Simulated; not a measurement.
# Cl_O in SnO2 (P4_2/mnm), charge 0, part 2 of 2

Aim: the structure, spin and electronic states of Cl_O in SnO2 (P4_2/mnm) with charge 0. The model is a cell of 72 host atoms with 1 O taken out and 1 Cl put in.

Plane-wave PAW DFT, r2SCAN; relaxation and single points of a defect supercell.

So far: The structure; Relaxing the atoms, r2SCAN.

## Step 2: Relaxing the atoms, r2SCAN (continued)

Level of this step: plane-wave PAW DFT, r2SCAN; relaxation of all atoms of a defect supercell; PAW set soft_1.

The steps of the relaxation:

| step | energy less that of the first step (eV) | largest force component (eV/Å) |
| --- | --- | --- |
| 1 | 0.0000 | 9.9279 |
| 2 | -5.0083 | 3.0871 |
| 3 | -6.6375 | 0.6392 |
| 4 | -6.6717 | 0.2597 |
| 5 | -6.6763 | 0.0200 |
| 6 | -6.6763 | 0.0198 |

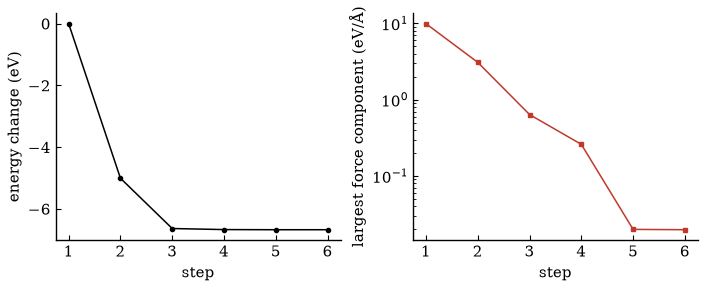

Energy and largest force along the relaxation.

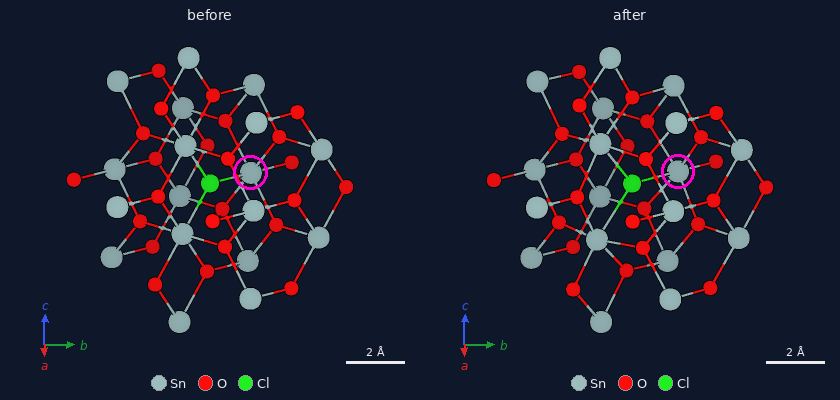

Before and after: the atoms that start within 5 Å of the centre. Sn25, which moves most, is ringed if it is among them.

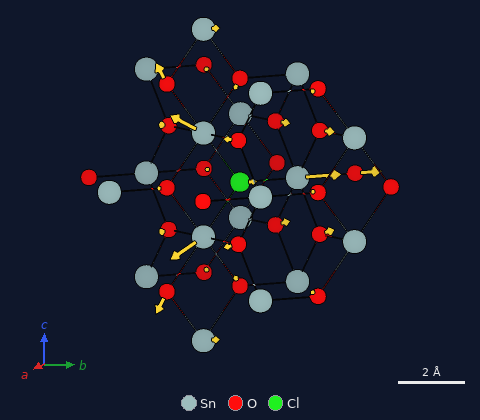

Displacements in the relaxation from the typed sites near the centre, exaggerated, the mean shift taken out; the longest in the cell stands for 0.37 Å.

The atoms that moved most (Å, from the sites as typed, ahead of the random displacement, the mean shift of all atoms taken out):

| atom | dx | dy | dz | length |
| --- | --- | --- | --- | --- |
| Sn25 | -0.263 | 0.258 | 0.000 | 0.369 |
| Sn68 | 0.188 | -0.190 | 0.141 | 0.302 |
| Sn62 | 0.188 | -0.189 | -0.141 | 0.301 |
| O27 | -0.158 | 0.153 | 0.000 | 0.220 |
| O51 | 0.058 | -0.061 | 0.147 | 0.170 |
| O39 | 0.057 | -0.061 | -0.147 | 0.169 |
| O30 | -0.077 | 0.071 | 0.019 | 0.107 |
| O36 | -0.077 | 0.071 | -0.017 | 0.106 |

The largest force component ends at 0.0198 eV/Å, within the tolerance of 0.02 eV/Å. The energy fell by 6.68 eV, counted from the randomly displaced start.

Neighbours of Cl28 at the end:

| atom | distance (Å) |
| --- | --- |
| Sn25 | 2.347 |
| Sn68 | 2.401 |
| Sn62 | 2.401 |
| O45 | 2.735 |
| O30 | 2.909 |
| O36 | 2.909 |
| O35 | 2.928 |
| O29 | 2.930 |
| O71 | 2.964 |
| O65 | 2.967 |

## Step 3: Single point

The relaxed structure is kept and the sampling changed to a 2×2×2 shifted mesh. This run also reports how far each state near the gap is spread, and the spin density at the nuclei.

The sampling is now a 2×2×2 shifted mesh.

Contents of q0_M1.point/input.yaml:

```yaml
crystal:
  checkpoint: "../q0_M1.relax.run"
  host: checkpoint
basis:
  ecutwfc: 500
  xc_grid: 2
hamiltonian:
  xc: r2scan
  pseudopotentials: { kind: paw, paw: { folder: soft_1 } }
kpoints:
  mp_grid: { grid: [2, 2, 2], shift: [0.5, 0.5, 0.5] }
magnetization:
  spin_polarized: true
  initial_magnetization: 1
  spin_locking: { lock_magnetization: hard }
scf:
  occupations: { method: fermi_dirac, width: 0.01 }
  max_iter: 100
output:
  forces: true
  eigenvalues: true
  charged_corrections:
    epsilon: [4.6, 4.6, 4.91]
    static_epsilon: [13.48, 13.48, 10.42]
    defect_position: [0.402971, 0.597029, 0.5]
  eigenstates: { localisation: true }
  populations: true
  efg: {}
checkpoint:
  read: "../q0_M1.relax.run"
  write: "../q0_M1.point.run"
  compress: false
  write_wavefunctions: false
  write_every: 100000
```

The run is started by

```bash
$ dft run input.yaml --threads 4 --pin off --max-ram 15073MiB --backend cpu --events-out ev --progress --plain --runs-dir out
```

Numbers of over 12 decimals in the logs are rounded to 6 here.

What it wrote:

```text
[...]
crystal.checkpoint: the structure is that of <dir>, a `relax` run, at its step 6: its result, under r2scan at a charge of 0 e; 72 atoms read, 0 with a starting moment; crystal.structure_sha256 for this input is
Sn: output.efg is read without spin–orbit coupling, which moves field gradients at and beside such atoms by some per cent and up to a factor of two; PAW files take it under magnetization.noncollinear and magnetization.spin_orbit
[...]
Crystal: 72 atoms, lattice volume = 869.415 Å³
Basis set: ecut = 500 eV, 22119 PW (Γ), exchange–correlation on 144×144×144 points (8 copies of the dense FFT grid, shifted against one another)
Bands: 385, of which v1, the nominal top of the filled ones, is band 313 counted from 1 (312 counted from 0)
Symmetry: 1 space group operations
[...]
k-points: 4 of 8 (time reversal used)
[...]
Stability of the state it starts from, as read at its close in the collinear treatment: not read, because the mixer in use, unlike msr1, does not test its closes by its own steps (another_mixer); its run was given moments
Starting moments: Σ|m| = 1 μB on 72 of 72 sites; this step starts from the density that it was given
[...]
SCF iter   8: F=-172743.807938 eV  HF=-172743.807938 eV  |F-HF|=2.59e-8  |Δ(HF+E_count)|=   1.01e-8  Δρ=1.11e-6 (↑1.02e-6 ↓1.11e-6)  dr2=1.95e-8  dr2_τ=3.01e-10  dr2_m=1.48e-10  M=1.000 μB ∫|m|=1.057 μB  ethr=9.85e-12  ⟨swp⟩=3.0  Hψ=6800  notcnv=0
SCF 1 converged in 8 iterations: F = -172743.807938 eV  dr2 = 1.95e-8
[...]
this state was not tested for a lower state beside it, because the mixer in use, unlike msr1, does not test its closes by its own steps (another_mixer; see scf.mixing.algorithm and scf.lower_state_search)
SCF converged after 8 iterations
Magnetization: 1.0000 μB (313.0000 up, 312.0000 down)
Absolute magnetization: 1.0384 μB (∫|ρ↑−ρ↓|, with the PAW one-centre terms)
[...]
Per-site moments (μB) at R_I (Å): [(0.00696734, 0.847655), (0.00641263, 0.842050), (0.00829225, 0.848808), [... 69 left out ...]
Free energy (F): -172743.807938 eV
[...]
Internal energy: -172743.807938 eV  (E = F + TS)
E sigma→0 (E₀):  -172743.807938 eV
Fermi energy:    11.944918 (↑ 12.660825, ↓ 10.455508) eV
[...]
--- Forces (eV/Å), atoms counted from 1 ---
  atom   1  Sn    -0.00603819     0.00034000    -0.01304957
  atom   2  Sn    -0.00393507     0.00551688     0.00177117
  [... 9 atoms left out ...]
  atom  12  O     -0.00594944    -0.00585718    -0.00731772
  [... 5 atoms left out ...]
  atom  18  O     -0.01163463    -0.00332974    -0.02753628
  [... 6 atoms left out ...]
  atom  25  Sn    -0.00666785    -0.00233058    -0.00225844
  [... 2 atoms left out ...]
  atom  28  Cl    -0.00859062     0.00775884    -0.00298234
  [... 6 atoms left out ...]
  atom  35  O      0.00940853     0.00876870     0.01032984
  [... 9 atoms left out ...]
  atom  45  O      0.00182070    -0.00306934    -0.00012496
  [... 16 atoms left out ...]
  atom  62  Sn    -0.00509552    -0.00743014    -0.00801269
  [... 2 atoms left out ...]
  atom  65  O      0.00291874     0.01307108     0.02689619
  [... 2 atoms left out ...]
  atom  68  Sn     0.00128557     0.00407165     0.00668351
  [... 2 atoms left out ...]
  atom  71  O      0.00977563     0.01075534     0.01148429
  [... 1 atom left out ...]
  max |Σ_I F_I| component: 1.40e-3 eV/Å
--- PAW observables at the nuclei: V_zz in 10²¹ V/m², potentials from the cell's mean, atoms counted from 1 ---
  [... 22 lines on atoms farther from the defect left out ...]
  atom  12  O  V_zz =   -10.635861   η = 0.2593   by run symmetry: allowed
            electrostatic potential = -627.182432 V   contact ρ = 2155.863148 e/Å³   contact ρ_s (e/Å³): all electrons +0.502756, valence +0.491353
  [... 10 lines on atoms farther from the defect left out ...]
  atom  18  O  V_zz =   -10.632426   η = 0.2571   by run symmetry: allowed
[...]
atom  25  Sn V_zz =    +6.804424   η = 0.2438   by run symmetry: allowed
[...]
atom  28  Cl V_zz =   -14.015313   η = 0.3614   by run symmetry: allowed
[...]
atom  35  O  V_zz =   -10.530838   η = 0.0937   by run symmetry: allowed
[...]
atom  45  O  V_zz =   -11.030288   η = 0.2963   by run symmetry: allowed
[...]
atom  62  Sn V_zz =    +8.306653   η = 0.2877   by run symmetry: allowed
[...]
atom  65  O  V_zz =   -10.650101   η = 0.2547   by run symmetry: allowed
[...]
atom  68  Sn V_zz =    +8.323145   η = 0.2900   by run symmetry: allowed
[...]
atom  71  O  V_zz =   -10.654131   η = 0.2574   by run symmetry: allowed
[...]
--- Band table (eV; the first three rows and the last of 8) ---
[...]
[... further k-points left out ...]
--- Löwdin populations: 72 sites ---
  site symbol       q [e]    m [muB]
     0     Sn     12.1637     0.0227
     1     Sn     12.1483     0.0215
  [... 9 atoms left out ...]
    11      O      6.8668     0.0084
  [... 5 atoms left out ...]
    17      O      6.8669     0.0084
  [... 6 atoms left out ...]
    24     Sn     12.2212     0.0314
  [... 2 atoms left out ...]
    27     Cl      7.1087     0.0068
  [... 6 atoms left out ...]
    34      O      6.8664     0.0087
  [... 9 atoms left out ...]
    44      O      6.8559     0.0097
  [... 16 atoms left out ...]
    61     Sn     12.2285     0.0334
  [... 2 atoms left out ...]
    64      O      6.8672     0.0084
  [... 2 atoms left out ...]
    67     Sn     12.2285     0.0334
  [... 2 atoms left out ...]
    70      O      6.8672     0.0084
  [... 1 atom left out ...]
  spilling = 0.005067 (of n_electrons = 625.000000)
```

It took 7.7 min on 4 threads of Intel Xeon Platinum 8259CL at 2.50GHz (Skylake/Cascade Lake), shared host; peak memory 8.1 GiB.

In the SCF lines HF is the Harris–Foulkes energy and dr2 the Hartree energy of the density residual, in eV; the loop may stop once dr2 is under the threshold and the program's other checks hold. Hψ counts applications of the Hamiltonian.

Under r2SCAN at a 2×2×2 shifted mesh the largest force component on this structure is 0.03 eV/Å.

From eigenstates.tsv, first k-point; energies on the run's zero. The participation number counts the atoms that a state is spread over, of 72; bands count from 0.

| spin | band | energy (eV) | occupation | participation | largest share on | share |
| --- | --- | --- | --- | --- | --- | --- |
| down | 306 | 8.516 | 1.00 | 30.4 | O33 | 0.06 |
| down | 307 | 8.520 | 1.00 | 36.4 | O3 | 0.05 |
| down | 308 | 8.608 | 1.00 | 33.0 | O57 | 0.06 |
| down | 309 | 8.622 | 1.00 | 31.2 | O70 | 0.07 |
| down | 310 | 8.635 | 1.00 | 24.9 | O16 | 0.08 |
| down | 311 | 8.938 | 1.00 | 43.7 | O58 | 0.03 |
| down | 312 | 11.967 | 0.00 | 68.6 | Sn25 | 0.02 |
| down | 313 | 13.458 | 0.00 | 45.7 | Sn62 | 0.05 |
| down | 314 | 13.537 | 0.00 | 49.6 | Sn25 | 0.04 |
| down | 315 | 13.677 | 0.00 | 64.2 | Sn68 | 0.03 |
| down | 316 | 14.202 | 0.00 | 56.9 | Sn25 | 0.04 |
| up | 307 | 8.502 | 1.00 | 36.5 | O3 | 0.05 |
| up | 308 | 8.590 | 1.00 | 33.1 | O57 | 0.06 |
| up | 309 | 8.604 | 1.00 | 31.3 | O70 | 0.07 |
| up | 310 | 8.617 | 1.00 | 24.8 | O16 | 0.08 |
| up | 311 | 8.920 | 1.00 | 43.7 | O58 | 0.03 |
| up | 312 | 11.917 | 1.00 | 68.5 | Sn25 | 0.02 |
| up | 313 | 13.408 | 0.00 | 45.4 | Sn62 | 0.06 |
| up | 314 | 13.492 | 0.00 | 49.6 | Sn25 | 0.04 |
| up | 315 | 13.630 | 0.00 | 63.8 | Sn68 | 0.03 |
| up | 316 | 14.155 | 0.00 | 56.7 | Sn25 | 0.04 |
| up | 317 | 14.318 | 0.00 | 25.7 | Sn62 | 0.10 |

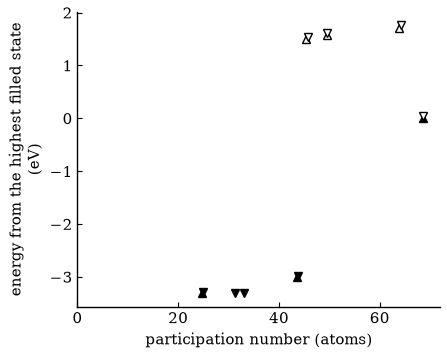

States next to the filling edge at the first k-point: energy against spread. Filled marks are occupied, open marks empty; triangles up and down are the spins.

Under r2SCAN at the first k-point of a 2×2×2 shifted mesh, the highest filled state is spin up, spread over 69 of 72 atoms, and the lowest empty one, 0.05 eV above it, is spin down, spread over 69 of 72 atoms.

Valence electrons by atom (Löwdin), nearest atoms first, with the excess over far atoms of the same element, which can also hold differences between inequivalent host sites (the log counts sites from 0):

| atom | distance from the centre (Å) | electrons | excess |
| --- | --- | --- | --- |
| Cl28 | 0.08 | 7.109 | - |
| Sn68 | 2.35 | 12.228 | 0.074 |
| Sn62 | 2.35 | 12.228 | 0.074 |
| Sn25 | 2.42 | 12.221 | 0.067 |
| O45 | 2.66 | 6.856 | -0.010 |
| O71 | 2.94 | 6.867 | 0.001 |
| O12 | 2.94 | 6.867 | 0.001 |
| O18 | 2.94 | 6.867 | 0.001 |

The atoms' spheres hold 0.58 of the 1 μB, none over 0.02 μB.

Contact couplings A = (2/3) μ0 ge μB gN μN ρs / (2S h), for each element's most abundant magnetic isotope:

| atom | isotope | distance from the centre (Å) | contact spin density (e/Å³) | A (MHz) |
| --- | --- | --- | --- | --- |
| Sn68 | 119Sn | 2.35 | 7.26 | -1803.2 |
| Sn62 | 119Sn | 2.35 | 7.26 | -1802.3 |
| Sn25 | 119Sn | 2.42 | 6.74 | -1674.7 |
| Sn61 | 119Sn | 3.60 | 6.24 | -1550.9 |
| Sn7 | 119Sn | 3.61 | 6.22 | -1543.7 |
| Sn31 | 119Sn | 3.78 | 6.04 | -1500.4 |
| Sn19 | 119Sn | 3.79 | 6.04 | -1499.3 |
| Sn44 | 119Sn | 4.26 | 5.26 | -1306.6 |
| Sn50 | 119Sn | 4.25 | 5.26 | -1306.4 |
| Sn32 | 119Sn | 4.26 | 5.23 | -1299.4 |

From the caveats of place-levels on the r2SCAN run of this state at a 2×2×2 shifted mesh, each cut to its opening words:

- charge 0 (1 μB): a band-filling correction moves a carrier to the host's band edge, which changes its energy by -0.866 eV
- charge 0 (1 μB): its displacements don't fall off away from the defect: farther atoms stand 0.064 Å off the host's places
- charge 0 (1 μB): flagged: stability check not made

## Step 4: What came out

- charge: 0
- total moment: 1.00 μB, locked in the input
- energy gained in the first finished relaxation of this state as set up: 6.68 eV, from the randomly displaced start
- largest displacement from the ideal sites: 0.37 Å
- neighbours of Cl28: Sn 2.35, Sn 2.40, Sn 2.40, O 2.73, O 2.91, O 2.91, O 2.93, O 2.93, O 2.96, O 2.97 Å
- move of Cl28 off its site: 0.09 Å
- highest filled state at the first k-point: spin up, spread over 69 of 72 atoms
- lowest empty state at the first k-point: 0.05 eV above it, spin down, spread over 69 of 72 atoms

What this shows: At charge 0 the cell relaxes by 6.68 eV from its start (a figure that depends in part on that start) in its first finished relaxation; after the last one (r2SCAN) atoms stand up to 0.37 Å from the ideal sites; at the first k-point the highest filled state is spread over 69 of 72 atoms and the lowest empty one lies 0.05 eV above it. place-levels (r2SCAN) holds charge 0 at 1 μB, and puts (+1/0) at 1.81 eV (with band filling) (no change of the lowest state) and (0/−1) at 1.80 eV (with band filling) (no change of the lowest state) above the valence top, with a gap of 1.80 eV. The energy fell by 6.676 eV from the randomly displaced start; against the sites as typed, Sn25 ends farthest off, by 0.37 Å, once the mean shift is taken out. Under r2SCAN at a 2×2×2 shifted mesh, the place-levels run that reads this state adds a band-filling term of -0.87 eV, which it does where it finds carriers beyond a band edge of the host. Under r2SCAN the spin or a carrier reads as spread out; as far as it is, those hyperfine couplings shrink as the cell grows and aren't those of a centre alone. Limits: r2SCAN makes the gap too small and tends to spread out bound carriers; spin–orbit coupling, which can matter with heavy atoms, is left out.

[Logs are printed without paths, hosts, clocks, repeated set-up lines and the standing remarks that a program may print on its own settings, such as how far it seeks lower states.]

[Hosts, paths, dates, database ids (printed as entryN), source tags and the programs' standing remarks are cut or masked in the printed files.]

[A defect's name tells the site on which it was built; relaxed atoms can leave that site.]

[For some hosts the program warned that the k-mesh of the response run may be too coarse for force constants and the static dielectric constant; such warnings are not shown here.]
